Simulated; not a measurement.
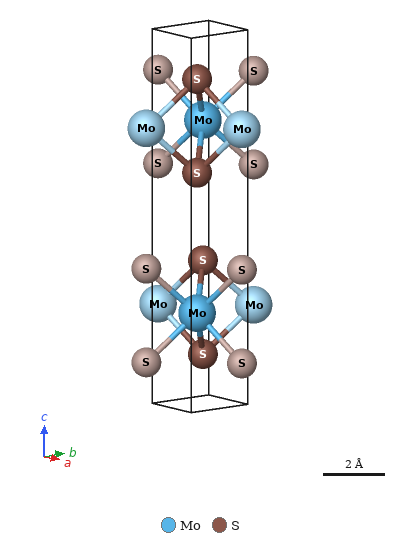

**Figure 1.** The structure (ball-and-stick view of the cell of the calculation, seen slightly off an axis; neighbours outside the cell are drawn fainter). An atom can appear more than once, as a periodic image.

**Single-point calculation, with input and output: MoS$_{2}$**

MoS$_{2}$ (P6₃/mmc, 6 atoms in the cell), computed with DFT, PBE, plane waves, PAW, no spin polarisation.

The structure derives from a Materials Project entry. The geometry comes from this level: r2scan-rvv10. It belongs to a series of runs on one base structure; here: low cutoff and coarse mesh. Figures and captions count atoms from 1; the log counts them from 0 in places.

Input
```yaml
crystal:
  lattice:
    - [3.1730083308, 0.0, 0.0]
    - [-1.5865041654, 2.7479058209, 0.0]
    - [0.0, 0.0, 12.4354192958]
  atoms:
    - { symbol: Mo, position: [0.6666666667, 0.3333333333, 0.2500159444] }
    - { symbol: Mo, position: [0.3333333333, 0.6666666667, 0.7499840556] }
    - { symbol: S, position: [0.3333333333, 0.6666666667, 0.3751200891] }
    - { symbol: S, position: [0.6666666667, 0.3333333333, 0.8750885649] }
    - { symbol: S, position: [0.3333333333, 0.6666666667, 0.1249114351] }
    - { symbol: S, position: [0.6666666667, 0.3333333333, 0.6248799109] }
kpoints:
  mp_grid: { grid: [6, 6, 2] }
  band_path:
    path:
      - [0.0, 0.0, 0.0]
      - [0.5, 0.0, 0.0]
      - [0.3333333333, 0.3333333333, 0.0]
      - [0.0, 0.0, 0.5]
      - [0.5, 0.0, 0.5]
      - [0.3333333333, 0.3333333333, 0.5]
      - [0.177083, 0.177083, 0.0]
    npoints: 1
hamiltonian:
  xc: pbe
scf:
  occupations: { method: fermi_dirac, width: 0.02 }
  n_extra_bands: 5
output:
  forces: true
  stress: true
  eigenvalues: true
basis:
  ecutwfc: 260
```

Run on 2 threads of Arm Neoverse V2, 24 GiB of memory available, shared host.

Run as:
```bash
dft run input.yaml --threads 2 --pin off --max-ram 3686MiB --backend cpu --events-out ev --progress --plain --runs-dir out
```

The program's output
```
Warning: basis.ecutwfc = 260 eV is below the records' recommended 420 eV, and the density's cutoff is lower with it unless basis.ecutrho_ratio is high enough to keep the records' density cutoff: compare with a run at a higher cutoff
scf.n_extra_bands = 5 over 26 filled bands (N_el = 52.0): the run solves 31 bands
Engine: dft, aarch64-unknown-linux-gnu
Pseudopotentials: kind: paw
Pseudopotential: Mo, paw, valence charge 14, recommended cutoff 420 eV (normal), Mo.paw
Pseudopotential: S, paw, valence charge 6, recommended cutoff 420 eV (normal), S.paw
Functional definition: PBE
  parameter kappa = 0.804
  parameter beta = 0.06672455060314922
  exchange = pbe_x(kappa = kappa, mu = beta*pi^2/3)
  correlation = pbe_c(beta = beta)
Crystal: 6 atoms, lattice volume = 108.426 Å³
Basis set: ecut = 260 eV, 1035 PW (Γ), exchange–correlation on 36×36×144 points (8 copies of the dense FFT grid, shifted against one another)
Bands: 31, of which v1, the nominal top of the filled ones, is band 26 counted from 1 (25 counted from 0)
Symmetry: 12 space group operations
Space group: P-3m1 (ITA 164), of the structure as read, at distance tolerance 4.8e-5 Å
k-points: 14 of 72
Non-local potential: Mo, projectors of the file, l = 0: 3, l = 1: 2, l = 2: 2, l = 3: 1
Non-local potential: S, projectors of the file, l = 0: 2, l = 1: 2, l = 2: 2
PAW form: soft (Blöchl's): semilocal exchange-correlation on the pseudo side does not see the compensation charge
PAW one-centre angular grid: Mo, 590 points (default); XC on 64 Gauss nodes
PAW one-centre angular grid: S, 110 points (default); XC on 64 Gauss nodes
Initial density: superposition of atomic densities (neutral atoms: chi_scale 0, normalization atom), corrected by the library's trained network
Initial wavefunctions: pseudopotential atomic-orbital guess
Functional: x = pbe(κ = 0.804, μ = 0.2195149727645171), c = pbe(β = 0.06672455060314922)
SCF iter   1: F=—  HF=-13524.561907 eV  |F-HF|=—  |Δ(HF+E_count)|=         —  Δρ=1.04e-2  dr2=4.65e-2  ethr=1.77e-3  ⟨swp⟩=6.6  Hψ=1847  notcnv=0
preconditioner: auto → Resta (q_TF=auto, 2.414 Å⁻¹)  ε∞=8.8  [insulator: Δε(μ)=0.930 eV  Ē_g=7.653 eV  σ=0.020 eV  W_gap=1.00  n_scr=26 (ndim 8)  ℏωp=21.4 eV  f_vac=0.020  D(μ)=0.00/eV (n_scr^D=0)  ε∞_Penn≈8.8]
SCF iter   2: F=—  HF=-13524.565298 eV  |F-HF|=—  |Δ(HF+E_count)|=   3.39e-3  Δρ=5.33e-3  dr2=1.07e-2  ethr=8.94e-5  ⟨swp⟩=2.9  Hψ=949  notcnv=0  defer=9
SCF iter   3: F=—  HF=-13524.568617 eV  |F-HF|=—  |Δ(HF+E_count)|=   3.32e-3  Δρ=2.51e-3  dr2=1.79e-3  ethr=2.06e-5  ⟨swp⟩=2.1  Hψ=625  notcnv=0  defer=9
SCF iter   4: F=—  HF=-13524.570113 eV  |F-HF|=—  |Δ(HF+E_count)|=   1.50e-3  Δρ=2.45e-4  dr2=3.58e-5  ethr=3.43e-6  ⟨swp⟩=2.0  Hψ=842  notcnv=0  defer=9
SCF iter   5: F=—  HF=-13524.569784 eV  |F-HF|=—  |Δ(HF+E_count)|=   3.28e-4  Δρ=3.31e-5  dr2=1.65e-6  ethr=6.88e-8  ⟨swp⟩=2.0  Hψ=753  notcnv=0  defer=9
SCF iter   6: F=-13524.569785 eV  HF=-13524.569785 eV  |F-HF|=5.22e-8  |Δ(HF+E_count)|=   1.70e-7  Δρ=6.54e-6  dr2=4.80e-8  ethr=1.92e-10  ⟨swp⟩=5.8  Hψ=1921  notcnv=0
SCF 1 converged in 6 iterations: F = -13524.569785 eV  dr2 = 4.80e-8
  greatest PAW one-centre occupation: 0.999 electrons in one spin orbital (limit 2), on the Mo atom at site 1 (counted from 0), in its partial waves of l = 0
```

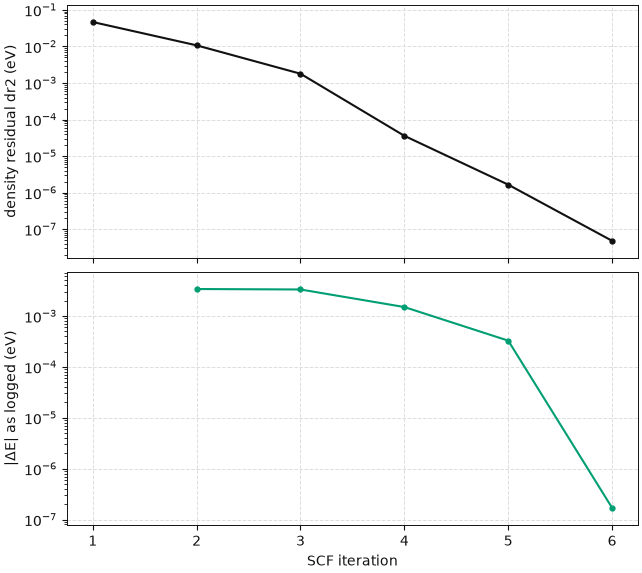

**Figure 2.** Convergence of the self-consistent field: density residual dr2 and size of the energy change against the SCF iteration. The residual falls at every step.

```
NSCF: frozen V_eff on 7 k-points
SCF converged after 6 iterations
Free energy (F): -13524.569785 eV
Harris-Foulkes:  -13524.569785 eV  (|F-HF|=5.22e-8)
Internal energy: -13524.569785 eV  (E = F + TS)
E sigma→0 (E₀):  -13524.569785 eV
Fermi energy:    11.171762 eV
--- Per-component energies (eV) ---
  E_band       = -324.389583
  E_kinetic    = 1312.901710
  E_local      = -4023.268359  (includes V_loc(G=0)·N_el)
  E_nonlocal   = 396.586612
  E_hartree    = 1553.048865
  E_xc         = -757.344947
  E_vxc        = -810.532354  (∫ρ·V_xc dr)
  E_paw        = -8802.483879  (= ΣΔE_a)
  E_vpaw       = -306.175531  (= ΣTr[D̂ρ^β])
  E_aug_tail   = 0.000482  (compensation charges beyond the density's cutoff)
  E_ewald      = -3204.010270
  E_smearing   = -0.000000  (= −TS)
  E_closure    = -0.000000  (closes the sum)
  Σ components = -13524.569785   (vs F -13524.569785, Δ=0.00e0)
--- Forces (eV/Å), atoms counted from 1 ---
  atom   1  Mo     0.00000000     0.00000000    -0.00012159
  atom   2  Mo     0.00000000    -0.00000000     0.00012159
  atom   3  S      0.00000000     0.00000000     0.19105518
  atom   4  S      0.00000000    -0.00000000     0.19121848
  atom   5  S     -0.00000000     0.00000000    -0.19121848
  atom   6  S      0.00000000    -0.00000000    -0.19105518
  max |Σ_I F_I| component: 2.78e-17 eV/Å
--- Stress (GPa, compression-positive) ---
        2.319295       0.000000       0.000000
        0.000000       2.319295      -0.000000
        0.000000      -0.000000       3.981219
  P = ⅓ Tr σ = 2.8733 GPa (28.733 kbar)
--- Band table (eV; the first three rows and the last of 14) ---
  k-point 0: bands = ["-51.0001", "-51.0000", "-25.0718", "-25.0612", "-24.8458", "-24.8458", "-24.8386", "-24.8386", "-4.2318", "-3.9967", "-2.9682", "-2.5873", "3.8923", "4.8375", "7.3245", "7.3910", "7.3910", "7.4084", "7.4084", "8.4884", "8.4884", "8.5376", "8.5376", "9.4616", "9.6107", "10.7245", "12.8076", "12.8076", "12.8362", "12.8362", "13.0075"]
  k-point 1: bands = ["-51.0000", "-51.0000", "-25.0646", "-25.0646", "-24.8381", "-24.8381", "-24.8381", "-24.8381", "-4.1287", "-4.1285", "-2.7644", "-2.7641", "4.2951", "4.2956", "7.4025", "7.4025", "7.4025", "7.4025", "8.1904", "8.1910", "8.5197", "8.5197", "8.5197", "8.5197", "10.4395", "10.4400", "12.8201", "12.8201", "12.8201", "12.8201", "13.0973"]
  k-point 2: bands = ["-50.9904", "-50.9904", "-25.0462", "-25.0400", "-24.9425", "-24.9404", "-24.8668", "-24.8615", "-3.8258", "-3.6001", "-2.7834", "-2.4466", "4.3229", "5.2294", "6.6170", "6.6275", "6.6758", "7.4003", "7.7973", "7.8226", "7.9349", "7.9930", "8.6615", "9.5331", "9.5598", "9.9713", "12.2345", "12.5897", "12.6039", "12.7878", "12.7896"]
  k-point 13: bands = ["-50.9566", "-50.9566", "-25.1386", "-25.1386", "-25.0945", "-25.0945", "-24.9767", "-24.9767", "-1.9422", "-1.9422", "-1.8673", "-1.8673", "4.5648", "4.5649", "5.3770", "5.3770", "5.9353", "5.9355", "6.3115", "6.3115", "7.2672", "7.2672", "7.8659", "7.8659", "9.9991", "9.9992", "11.7159", "11.7159", "13.0806", "13.0811", "13.5926"]
```

File bands.tsv
```
# k_distance	band_0	band_1	band_2	band_3	band_4	band_5	band_6	band_7	band_8	band_9	band_10	band_11	band_12	band_13	band_14	band_15	band_16	band_17	band_18	band_19	band_20	band_21	band_22	band_23	band_24	band_25	band_26	band_27	band_28	band_29	band_30
# fermi_ev = 11.171762
# lock_threshold_ev = 1e-6
# [0, 0, 0] at k_distance = 0.000000
# [0.5, 0, 0] at k_distance = 1.143268
# [0.3333333333, 0.3333333333, 0] at k_distance = 1.803334
# [0, 0, 0.5] at k_distance = 3.147422
# [0.5, 0, 0.5] at k_distance = 4.290690
# [0.3333333333, 0.3333333333, 0.5] at k_distance = 4.950756
# [0.177083, 0.177083, 0] at k_distance = 5.619152
# levels_relative_to = fermi_ev
# free_energy_ev = -13524.569785
# largest_residual_norms_ev = 1.012e-3 9.469e-4 1.500e-4 1.522e-4 1.589e-4 1.656e-4 1.519e-4 1.660e-4 6.781e-4 8.240e-4 5.510e-4 7.932e-4 4.151e-4 8.286e-4 7.689e-4 9.663e-4 4.745e-4 7.209e-4 5.883e-4 5.197e-4 5.426e-4 3.684e-4 4.197e-4 3.677e-4 9.817e-4 7.879e-4 9.363e-4 9.466e-4 1.113e-3 1.320e-3 1.049e-3
0.000000	-62.171853	-62.171761	-36.243599	-36.232971	-36.017547	-36.017547	-36.010339	-36.010339	-15.403596	-15.168485	-14.139913	-13.759053	-7.279508	-6.334235	-3.847266	-3.780805	-3.780805	-3.763318	-3.763318	-2.683352	-2.683352	-2.634131	-2.634131	-1.710141	-1.561018	-0.447281	1.635848	1.635848	1.664478	1.664478	1.835746
1.143268	-62.133256	-62.133231	-36.407252	-36.405998	-36.161355	-36.160205	-36.112527	-36.107844	-13.430571	-13.339945	-13.243238	-13.160943	-7.098698	-6.831508	-6.092207	-5.892388	-5.547407	-4.954092	-4.369614	-4.297466	-3.141135	-2.919194	-2.206640	-2.038620	-1.841708	-1.733979	1.101669	1.148929	1.523382	1.746490	2.430019
1.803334	-62.128381	-62.128381	-36.308125	-36.308125	-36.266330	-36.261644	-36.148079	-36.148079	-13.111332	-13.111332	-13.038070	-13.038070	-6.672239	-6.525656	-5.822359	-5.822359	-5.353087	-5.126238	-4.680522	-4.680522	-4.189760	-4.189760	-3.161562	-3.161562	-1.235607	-1.086334	0.541620	0.541620	1.488245	2.389250	2.389250
3.147422	-62.171769	-62.171769	-36.236347	-36.236328	-36.009896	-36.009896	-36.009894	-36.009894	-15.300465	-15.300258	-13.936133	-13.935874	-6.876642	-6.876119	-3.769246	-3.769246	-3.769235	-3.769235	-2.981387	-2.980761	-2.652088	-2.652088	-2.652081	-2.652081	-0.732246	-0.731733	1.648337	1.648337	1.648378	1.648378	1.925559
4.290690	-62.133231	-62.133231	-36.406205	-36.406199	-36.158208	-36.158203	-36.107836	-36.107829	-13.394843	-13.394728	-13.191102	-13.191062	-6.973202	-6.972987	-6.044533	-6.044323	-5.186506	-5.186196	-4.331456	-4.331404	-3.040344	-3.040165	-2.122926	-2.122782	-1.776690	-1.776592	1.117737	1.117779	1.650918	1.651020	2.763609
4.950756	-62.128391	-62.128391	-36.310334	-36.310334	-36.266239	-36.266229	-36.148423	-36.148423	-13.113965	-13.113965	-13.039070	-13.039070	-6.606990	-6.606855	-5.794755	-5.794755	-5.236425	-5.236268	-4.860280	-4.860280	-3.904526	-3.904526	-3.305860	-3.305860	-1.172634	-1.172537	0.544164	0.544164	1.908809	1.909306	2.420833
5.619152	-62.145580	-62.145541	-36.260563	-36.259497	-36.184190	-36.180508	-36.101266	-36.098193	-14.195601	-14.005277	-13.587154	-13.349804	-6.417196	-5.951430	-5.174409	-5.058299	-4.935041	-4.799062	-4.691034	-4.125688	-3.188554	-3.170271	-2.270599	-2.127711	-1.957693	-1.935104	0.474775	1.170249	1.281240	1.404024	1.692127
```

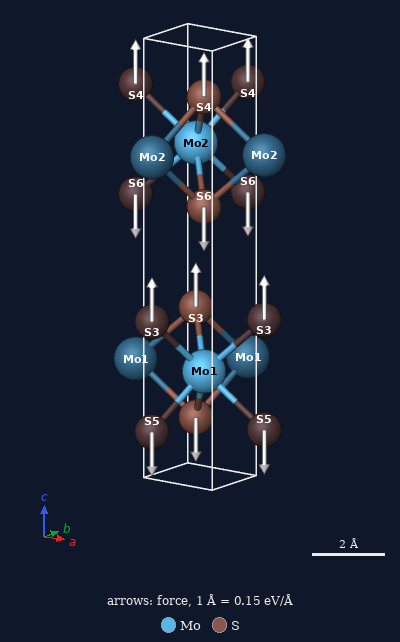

**Figure 3.** Forces on the atoms as white arrows (ball-and-stick view of the cell of the calculation, seen slightly off an axis; neighbours outside the cell are drawn fainter; atoms are numbered from 1 in the order of the input). The largest act on all 4 S atoms (0.19 eV/Å). The geometry is not a stationary point of this energy.

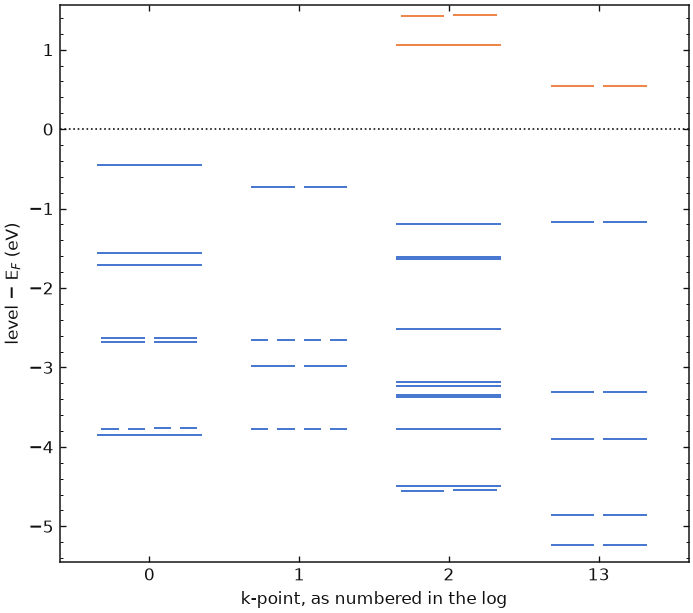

**Figure 4.** Kohn–Sham levels near the Fermi level (dotted) at the few k-points that the log prints; levels within 0.02 eV of each other stand side by side. Among these points the highest filled and lowest empty levels are 0.99 eV apart; the gap on the full mesh, 0.93 eV, has an edge at a point that isn't printed.

Key numbers

- outcome: converged
- space group (tolerance 0.01 Å): P6₃/mmc (194)
- electrons treated: 52
- free energy: −13524.5698 eV
- Fermi energy: 11.172 eV
- gap on the k-point mesh: 0.93 eV
- pressure: 2.87 GPa
- largest force (length of the vector): 0.191 eV/Å
- wall time: 1 s (CPU time 1.9 s)
- peak memory: 0.31 GiB

Notes

Warnings of the run: the cutoff is below the recommended one.
